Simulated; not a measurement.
# Cl_C in SiC (P6_3mc): charge-transition levels and formation energies, part 2 of 2

Charge states of Cl_C in SiC (P6_3mc), set against the band edges. Model: a cell of 108 host atoms with 1 C taken out and 1 Cl put in.

Place-levels on r2SCAN runs: charge-transition levels and formation energies with image-charge correction and potential alignment at the atomic sites; PAW set soft_1.

So far: Set-up; Charge states; Levels against the band edges, r2SCAN.

## Step 3: Levels against the band edges, r2SCAN (continued)

Levels between the charges placed, in eV above the valence top:

```tsv
	gap (eV)	(+2/+1)	(+1/0)	(0/−1)
r2SCAN	2.37	1.62	2.24	2.53
```

Corrections by state:

```tsv
charge	moment (μB)	image terms and alignment (eV)	band filling (eV)	ε used	over the lowest of its charge, as the program ranks them, band filling apart (eV)
+2	1.0	0.849	-	principal values (10.43, 10.43, 10.95)	0.000
+1	0.0	0.285	-	principal values (10.43, 10.43, 10.95)	0.000
0	1.0	0.000	-	-	0.000
−1	0.0	-0.043	0.000	principal values (10.43, 10.43, 10.95)	0.000
+1	2.0	0.301	-	principal values (10.43, 10.43, 10.95)	0.221
−1	2.0	-0.063	-	principal values (10.43, 10.43, 10.95)	0.215
```

The charged structures listed were also run neutral, and place-levels reads from each pair, by the potential or the spins, how wide the charge is by which they differ; that can be the carrier of either run.

```tsv
charge	rms radius (Å)	spread where it is widest against the cell (Å)	wide from (Å)	reading
+2	5.2	2.59	1.39	wide
+1	5.4	2.72	1.39	wide
−1	3.5	1.75	1.39	wide
```

The neutral runs of these pairs need not share the spin of the lowest neutral state, and very wide values only mean spread over the cell.

From the program's caveats on the states, each cut to its opening words:

- charge +2 (1 μB): it parts from the run at its places by a charge that spreads by about 2.6 Å along one vector (1.4 Å or more is wide), by its potential at epsilon [7.09, 7.09, [...]
- charge +2 (1 μB): its sublattices stand up to 0.0392 Å off the host's, which by the two runs' forces adds about +0.01 eV to its energy against the host's, and moves the band [...]
- charge +2 (1 μB), 0 (1 μB), +1 (2 μB), −1 (2 μB): flagged: stability check not made
- charge +1: it parts from the run at its places by a charge that spreads by about 2.7 Å along one vector (1.4 Å or more is wide), by its potential at epsilon [7.09, 7.09, [...]
- charge +1: the host's ions (past the first shell or, of a walk that freed a part, those that it held) aren't shown at rest: they stand up to 0.052 Å off their sites, 2.19 [...]
- charge +1: its sublattices stand up to 0.0356 Å off the host's, which by the two runs' forces adds about +0.02 eV to its energy against the host's, and moves the band [...]
- charge 0 (1 μB): its alignment with the host at atomic sites is doubtful: the mean over the far sites moves by -0.0704 eV from their farther parts to their nearer, more than [...]
- charge 0 (1 μB): its sublattices stand up to 0.0313 Å off the host's, which by the two runs' forces adds about +0.02 eV to its energy against the host's, and moves the band [...]
- charge −1: it parts from the run at its places by a charge that spreads by about 1.8 Å along one vector (1.4 Å or more is wide), by the spins about the atoms, where the [...]
- charge −1: a band-filling correction moves a carrier to the host's band edge, which changes its energy by -0.000 eV
- charge −1: its alignment with the host at atomic sites is doubtful: the mean over the far sites moves by -0.0768 eV from their farther parts to their nearer, more than [...]
- charge −1: the host's ions (past the first shell or, of a walk that freed a part, those that it held) aren't shown at rest: they stand up to 0.132 Å off their sites, 1.95 [...]
- charge −1: its sublattices stand up to 0.0316 Å off the host's, which by the two runs' forces adds about +0.02 eV to its energy against the host's, and moves the band [...]
- charge +1 (2 μB): it parts from the run at its places by a charge that spreads by about 2.5 Å along one vector (1.4 Å or more is wide), by its potential at epsilon [7.09, 7.09, [...]

The host's formation energy from the elements is -0.356 eV per atom; it sets how far the chemical potentials can move.

Limit set by the element alone; other compounds of these elements are not counted. Chemical potentials from the elements' reference states: C 0.00 eV, Si -0.71 eV, Cl 0.00 eV. Formation energies (C-rich), with the Fermi level at the valence top and at the conduction bottom (gap 2.37 eV):

```tsv
charge	at valence top (eV)	at conduction bottom (eV)	correction included (eV)
+2	3.04	7.77	0.85
+1	4.66	7.03	0.28
0	6.90	6.90	0.00
−1	9.42	7.05	-0.04
```

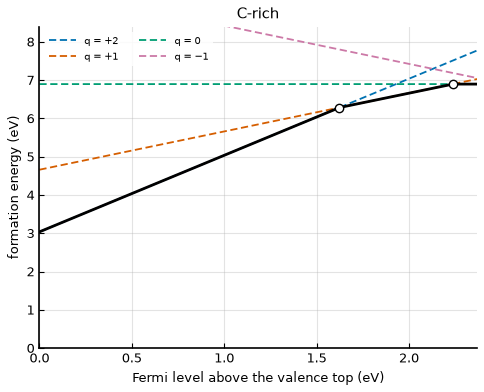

Formation energy against Fermi level; the thick line follows the lowest charge state and circles mark the transition levels.

Limit set by the element alone; other compounds of these elements are not counted. Chemical potentials from the elements' reference states: Si 0.00 eV, C -0.71 eV, Cl 0.00 eV. Formation energy by charge state (Si-rich; gap 2.37 eV):

```tsv
charge	at valence top (eV)	at conduction bottom (eV)	correction included (eV)
+2	2.32	7.06	0.85
+1	3.95	6.31	0.28
0	6.18	6.18	0.00
−1	8.71	6.34	-0.04
```

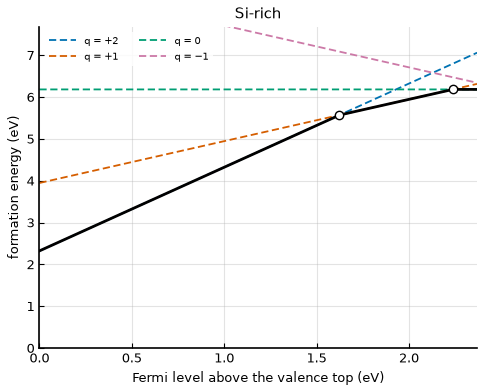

Formation energy against Fermi level; the thick line follows the lowest charge state and circles mark the transition levels.

## Step 4: The same at the relaxations' own k-points

The relaxations' own energies give the levels at their sampling, for comparison.

File levels.relax_mesh.yaml:

```yaml
host:
  run: host.relax.run
states: [qm1.relax.run, q0_M1.relax.run, qp1.relax.run, qp2_M1.relax.run, qm1_M2.relax.run, qp1_M2.relax.run]
chemical_potentials:
  C:
    energy: -251.553391
    dataset: "<sha256 of the dataset>"
  Cl:
    energy: -1083.515636
    dataset: "<sha256 of the dataset>"
```

Launch:

```
> dft place-levels levels.relax_mesh.yaml -- --threads 4 --pin off --max-ram 15073MiB
```

Output:

```text
(+2/+1) 1.639 eV above the valence edge, 0.739 eV under the conduction edge
(+1/0) 2.287 eV above the valence edge, 0.091 eV under the conduction edge
(0/-1) 2.546 eV above the valence edge, in the conduction band
formation energy of charge +2: +3.046 eV with the Fermi level at the valence edge
formation energy of charge +1: +4.685 eV with the Fermi level at the valence edge
formation energy of charge 0: +6.972 eV with the Fermi level at the valence edge
formation energy of charge -1: +9.517 eV with the Fermi level at the valence edge
  edges by r2scan, gap 2.378 eV; the host is sampled to repeats of 16.00 Å
[... the lines on each state left out ...]
```

Elapsed: 0.18 s, on 4 threads of Intel Xeon 6975P-C (Granite Rapids), shared host.

Levels between neighbouring charges, in eV above the valence top:

```tsv
	gap (eV)	(+2/+1)	(+1/0)	(0/−1)
one point at (¼, ¼, ¼)	2.38	1.64	2.29	2.55
a 2×2×2 shifted mesh	2.37	1.62	2.24	2.53
```

Going from one point at (¼, ¼, ¼) to a 2×2×2 shifted mesh moves the levels that carry no band-filling term by up to 0.05 eV and formation energies against the elements by up to 0.09 eV; band-filling terms, which differ between samplings, are in these energies.

## Step 5: Results

| Property | Result |
| --- | --- |
| gap of the host | 2.37 eV (r2SCAN) |
| level (plus 2/plus 1) | 1.62 eV above the valence top |
| level (plus 1/0) | 2.24 eV above the valence top |
| level (0/minus 1) | 2.53 eV above the valence top, past the conduction bottom (2.53 eV above the valence top without the band-filling term) |
| lowest of the charges placed, just above the valence top (0.02 eV) | +2 |
| lowest of the charges placed, just below the conduction bottom (0.02 eV) | 0 |
| lowest formation energy at mid-gap of the charges run, C-rich | 5.40 eV |
| lowest formation energy at mid-gap of the charges run, Si-rich | 4.69 eV |

What this shows: Of the charges placed (−1, 0, +1 and +2), the lowest changes at 1.62 eV (+2/+1) and 2.24 eV (+1/0) above the valence top, in a gap of 2.37 eV. (+1/0) lies nearer to a band edge than the share of the finite-size correction in it (0.28 eV), and that correction holds for a localised charge alone. (+1/0) lies 0.13 eV from a band edge, less than the doubt on such levels. Charges above +2 were not placed, so these runs say nothing of levels that involve them. States placed: +2 at 1 μB; +1 at 0 μB and 2 μB; 0 at 1 μB; −1 at 0 μB and 2 μB. Other spin states or structures, where not listed, weren't placed. Cl is taken at its element; compounds, which aren't counted here, bound the chemical potentials and would shift these formation energies. Going from one point at (¼, ¼, ¼) to a 2×2×2 shifted mesh moves the levels that carry no band-filling term by up to 0.05 eV and formation energies against the elements by up to 0.09 eV; band-filling terms, which differ between samplings, are in these energies. The program doubts the alignment of potentials for at least one state, a sign that the cell is small. Limits: r2SCAN makes the gap too small and tends to spread out bound carriers; where a gas molecule sets a chemical potential or the host's formation energy, its binding is uncorrected; force components of up to 0.31 eV/Å remain in a run at the final settings.

Calculation against experiment:

| quantity | measured | r2SCAN |
| --- | --- | --- |
| band gap (least gap of the host) (eV) | 3.03 | 2.37 (-0.66 eV) |

Measured values from arxiv:1806.04908 (2018).

Verdict: The band gap is off by -0.66 eV: a clear miss. Local and semilocal functionals usually give gaps below the measured ones. Zero-point and thermal motion shift the measured gap.

[Logs are printed without paths, hosts, clocks, repeated set-up lines and the standing remarks that a program may print on its own settings, such as how far it seeks lower states.]

[Hosts, paths, dates, database ids (printed as entryN), source tags and the programs' standing remarks are cut or masked in the printed files.]

[Where a table of states has a column of steps, it counts the stored structures, which are thinned; the runs took as many ionic steps or more.]

[A defect's name tells the site on which it was built; relaxed atoms can leave that site.]

[For some hosts the program warned that the k-mesh of the response run may be too coarse for force constants and the static dielectric constant; such warnings are not shown here.]
